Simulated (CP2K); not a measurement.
# OF2 (oxygen difluoride): BLYP-D3(BJ)/DZVP-MOLOPT-SR-GTH (core potential)

What is the vertical ionisation energy of OF2 (oxygen difluoride) at BLYP-D3(BJ)/DZVP-MOLOPT-SR-GTH (core potential)? 

The results are computed with CP2K 2026.2.

2 further runs of the same task are left out: 2 set aside as unsound or not needed.

**The experiment to reproduce.**

NIST CCCBDB quotes, for the gas: dipole moment 0.3 D.

How close the calculation comes is told below.

## (1) The structure to begin with

OF2 has 3 atoms, charge 0, and is taken as a singlet. As SMILES, `FOF`. Geometry: relaxed at PBE0-D4/def2-TZVP.

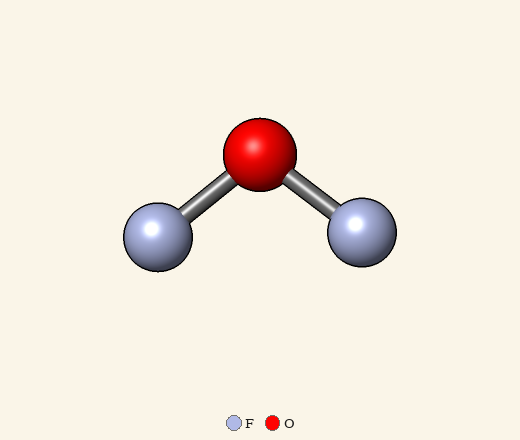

Viewed from a chosen angle; fluorine light blue, oxygen red.

## (2) The energy at BLYP-D3(BJ)/DZVP-MOLOPT-SR-GTH (core potential)

gas.inp reads:

```
&FORCE_EVAL
  METHOD QUICKSTEP
  &DFT
    BASIS_SET_FILE_NAME BASIS_MOLOPT
    POTENTIAL_FILE_NAME GTH_POTENTIALS
    # Quickstep
    &QS
      METHOD GPW
      EPS_DEFAULT 1.0E-10
    &END QS
    # real-space grids
    &MGRID
      CUTOFF 400
      REL_CUTOFF 50
      NGRIDS 4
    &END MGRID
    &POISSON
      PERIODIC NONE
      POISSON_SOLVER MULTIPOLE
    &END POISSON
    &SCF
      SCF_GUESS ATOMIC
      EPS_SCF 1.0E-06
      MAX_SCF 50
      &OT
        MINIMIZER DIIS
        PRECONDITIONER FULL_SINGLE_INVERSE
      &END OT
      &OUTER_SCF
        EPS_SCF 1.0E-06
        MAX_SCF 5
      &END OUTER_SCF
    &END SCF
    &XC
      &XC_FUNCTIONAL BLYP
      &END XC_FUNCTIONAL
      &VDW_POTENTIAL
        POTENTIAL_TYPE PAIR_POTENTIAL
        &PAIR_POTENTIAL
          TYPE DFTD3(BJ)
          PARAMETER_FILE_NAME dftd3.dat
          REFERENCE_FUNCTIONAL BLYP
          R_CUTOFF 15
        &END PAIR_POTENTIAL
      &END VDW_POTENTIAL
    &END XC
    &PRINT
      &MOMENTS
        PERIODIC F
        REFERENCE COM
        MAX_MOMENT 1
      &END MOMENTS
      &MO_CUBES
        NLUMO 1
        NHOMO -1
        WRITE_CUBE F
      &END MO_CUBES
      &HIRSHFELD OFF
      &END HIRSHFELD
    &END PRINT
  &END DFT
  &SUBSYS
    # vacuum box
    &CELL
      ABC 8.9 7.9 8
      PERIODIC NONE
    &END CELL
    &COORD
      F      5.403550     3.498065     4.519290
      O      4.450780     4.401935     4.093060
      F      3.496450     3.614065     3.480710
    &END COORD
    &KIND F
      BASIS_SET DZVP-MOLOPT-SR-GTH-q7
      POTENTIAL GTH-BLYP-q7
    &END KIND
    &KIND O
      BASIS_SET DZVP-MOLOPT-SR-GTH-q6
      POTENTIAL GTH-BLYP-q6
    &END KIND
  &END SUBSYS
&END FORCE_EVAL
&GLOBAL
  PROJECT gas
  RUN_TYPE ENERGY
  PRINT_LEVEL MEDIUM
&END GLOBAL
```

Launch:

```sh
$ OMP_NUM_THREADS=1 cp2k.psmp -i gas.inp > gas.out 2>&1
```

The log of the run:

```text
CP2K| version string:                                       CP2K version 2026.2
[...]
 GLOBAL| Method name                                                        CP2K
[...]
 GLOBAL| Run type                                                         ENERGY
[...]
 DFT| Spin restricted Kohn-Sham (RKS) calculation                            RKS
 DFT| Multiplicity                                                             1
[...]
 DFT| Charge                                                                   0
[...]
 FUNCTIONAL| BECKE88:
 FUNCTIONAL| LYP:
[...]
 QS| Method:                                                                 GPW
[...]
 QS| Density cutoff [a.u.]:                                                200.0
[...]
 QS| Relative density cutoff [a.u.]:                                        25.0
[...]
                             - Atoms:                                          3
[...]
                             - Spherical basis functions:                     39
[...]
 Number of electrons:                                                         20
[...]
     1 OT DIIS     0.80E-01    0.5     0.23764908       -62.7011386193 -6.27E+01
[...]
    33 OT DIIS     0.80E-01    0.5     0.00000081       -64.2797094067 -3.83E-11
  *** SCF run converged in    33 steps ***
[...]
  Overlap energy of the core charge distribution:               0.00000000000003
  Self energy of the core charge distribution:               -170.99983802445868
  Core Hamiltonian energy:                                     47.71345211106181
  Hartree energy:                                              71.62737875250690
  Exchange-correlation energy:                                -12.61958898138707
  Dispersion energy:                                           -0.00111326440910
  Total energy:                                               -64.27970940668611
[...]
                     Mulliken Population Analysis
 #  Atom  Element  Kind  Atomic population                           Net charge
       1     F        1          7.049286                             -0.049286
       2     O        2          5.902422                              0.097578
       3     F        1          7.048292                             -0.048292
 # Total charge                             20.000000                  0.000000
[...]
  Dipole moment [Debye]
    X=  0.1769503E-02 Y=  0.2251229E+00 Z=  0.2583107E-01  Total=      0.2266069
[...]
 HOMO - LUMO gap [eV] :    4.017521
 ENERGY| Total FORCE_EVAL ( QS ) energy [hartree]            -64.279709406686109
[...]
```

Run time: 16 s. Hardware: 1 thread of Arm Neoverse V1, shared host; peak memory 0.52 GiB.

## (3) The doublet cation at the same level

molecule.xyz reads:

```xyz
3

F      0.953290    -0.339960     0.488270
O      0.000520     0.563910     0.062040
F     -0.953810    -0.223960    -0.550310
```

molecule.inp reads:

```
&FORCE_EVAL
   METHOD Quickstep
   &DFT
      BASIS_SET_FILE_NAME BASIS_MOLOPT
      POTENTIAL_FILE_NAME GTH_POTENTIALS
      CHARGE 1
      MULTIPLICITY 2
      UNRESTRICTED_KOHN_SHAM T
      &QS
         METHOD GPW
         EPS_DEFAULT 1.0E-10
      &END QS
      &MGRID
         CUTOFF 400
         REL_CUTOFF 50
         NGRIDS 4
      &END MGRID
      &POISSON
         PERIODIC NONE
         POISSON_SOLVER MULTIPOLE
      &END POISSON
      &SCF
         SCF_GUESS ATOMIC
         EPS_SCF 1.0E-06
         MAX_SCF 40
         &OT ON
            MINIMIZER CG
            PRECONDITIONER FULL_ALL
         &END OT
         &OUTER_SCF
            EPS_SCF 1.0E-06
            MAX_SCF 5
         &END OUTER_SCF
      &END SCF
      &XC
         &XC_FUNCTIONAL BLYP
         &END XC_FUNCTIONAL
         &VDW_POTENTIAL
            POTENTIAL_TYPE PAIR_POTENTIAL
            &PAIR_POTENTIAL
               TYPE DFTD3(BJ)
               PARAMETER_FILE_NAME dftd3.dat
               REFERENCE_FUNCTIONAL BLYP
               R_CUTOFF 15
            &END PAIR_POTENTIAL
         &END VDW_POTENTIAL
      &END XC
      &PRINT
         &MOMENTS
            PERIODIC F
            REFERENCE COM
            MAX_MOMENT 1
         &END MOMENTS
         &MO_CUBES
            NLUMO 3
            NHOMO -1
            WRITE_CUBE F
         &END MO_CUBES
         &HIRSHFELD OFF
         &END HIRSHFELD
      &END PRINT
   &END DFT
   &SUBSYS
      &CELL
         ABC [angstrom] 8.9 7.9 8
         PERIODIC NONE
      &END CELL
      &TOPOLOGY
         COORD_FILE_NAME molecule.xyz
         COORD_FILE_FORMAT XYZ
         &CENTER_COORDINATES
         &END CENTER_COORDINATES
      &END TOPOLOGY
      &KIND F
         BASIS_SET DZVP-MOLOPT-SR-GTH-q7
         POTENTIAL GTH-BLYP-q7
      &END KIND
      &KIND O
         BASIS_SET DZVP-MOLOPT-SR-GTH-q6
         POTENTIAL GTH-BLYP-q6
      &END KIND
   &END SUBSYS
&END FORCE_EVAL

&GLOBAL
   PROJECT_NAME molecule
   RUN_TYPE ENERGY
   PRINT_LEVEL MEDIUM
&END GLOBAL
```

Launch:

```sh
$ OMP_NUM_THREADS=1 cp2k.psmp -i molecule.inp > molecule.out 2>&1
```

The log of the run:

```text
CP2K| version string:                                       CP2K version 2026.2
[...]
 GLOBAL| Method name                                                        CP2K
[...]
 GLOBAL| Run type                                                         ENERGY
[...]
 DFT| Spin unrestricted (spin-polarized) Kohn-Sham calculation               UKS
 DFT| Multiplicity                                                             2
[...]
 DFT| Charge                                                                   1
[...]
 FUNCTIONAL| BECKE88:
 FUNCTIONAL| LYP:
[...]
 QS| Method:                                                                 GPW
[...]
 QS| Density cutoff [a.u.]:                                                200.0
[...]
 QS| Relative density cutoff [a.u.]:                                        25.0
[...]
                             - Atoms:                                          3
[...]
                             - Spherical basis functions:                     39
[...]
 Number of electrons:                                                         10
[...]
     1 OT CG       0.15E+00    0.9     0.17167981       -61.8804547364 -6.19E+01
[...]
     5 OT CG       0.15E+00    0.9     0.00000040       -63.8189144292 -9.58E-11
  *** SCF run converged in     5 steps ***
[...]
  Overlap energy of the core charge distribution:               0.00000000000003
  Self energy of the core charge distribution:               -170.99983802445868
  Core Hamiltonian energy:                                     46.68484741148477
  Hartree energy:                                              72.61004430003888
  Exchange-correlation energy:                                -12.11285485189263
  Dispersion energy:                                           -0.00111326440910
  Total energy:                                               -63.81891442923675
[...]
                     Mulliken Population Analysis
 #  Atom  Element  Kind  Atomic population (alpha,beta) Net charge  Spin moment
       1     F        1         3.470096     3.258808     0.271096     0.211287
       2     O        2         3.061408     2.481046     0.457545     0.580362
       3     F        1         3.468496     3.260145     0.271359     0.208351
 # Total charge and spin       10.000000     9.000000     1.000000     1.000000
[...]
  Dipole moment [Debye]
    X=  0.5847815E-02 Y=  0.5886693E+00 Z=  0.6803596E-01  Total=      0.5926167
[...]
 HOMO - LUMO gap [eV] :    2.982924
 ENERGY| Total FORCE_EVAL ( QS ) energy [hartree]            -63.818914429236749
[...]
```

It took 63 s on 1 thread of Arm Neoverse V1, shared host; peak memory 0.64 GiB.

## (4) What came out

At BLYP-D3(BJ)/DZVP-MOLOPT-SR-GTH (core potential):

| quantity | value |
| --- | --- |
| singlet OF2: total energy | -64.27971 Eh |
| singlet OF2: dipole moment | 0.23 D |
| singlet OF2: HOMO energy | -7.48 eV |
| singlet OF2: LUMO energy | -3.46 eV |
| singlet OF2: HOMO–LUMO gap | 4.02 eV |
| singlet OF2: dispersion energy | -2.92 kJ/mol |
| doublet cation: total energy | -63.81891 Eh |
| doublet cation: HOMO energy (highest over α and β) | -19.54 eV |
| doublet cation: LUMO energy (lowest over α and β) | -17.57 eV |
| doublet cation: dispersion energy | -2.92 kJ/mol |
| doublet cation: ⟨S²⟩ | 0.752 |
| vertical ionisation energy (to the doublet cation) | 12.539 eV |

The vertical ionisation energy comes to 12.54 eV (289 kcal/mol). The negative HOMO energy of the first species, 7.48 eV, lies 5.06 eV below that difference. At BLYP-D3(BJ)/DZVP-MOLOPT-SR-GTH: Experiment gives 0.30 D for the dipole moment (NIST CCCBDB), so the computed value is 0.07 D (24 %) too low.
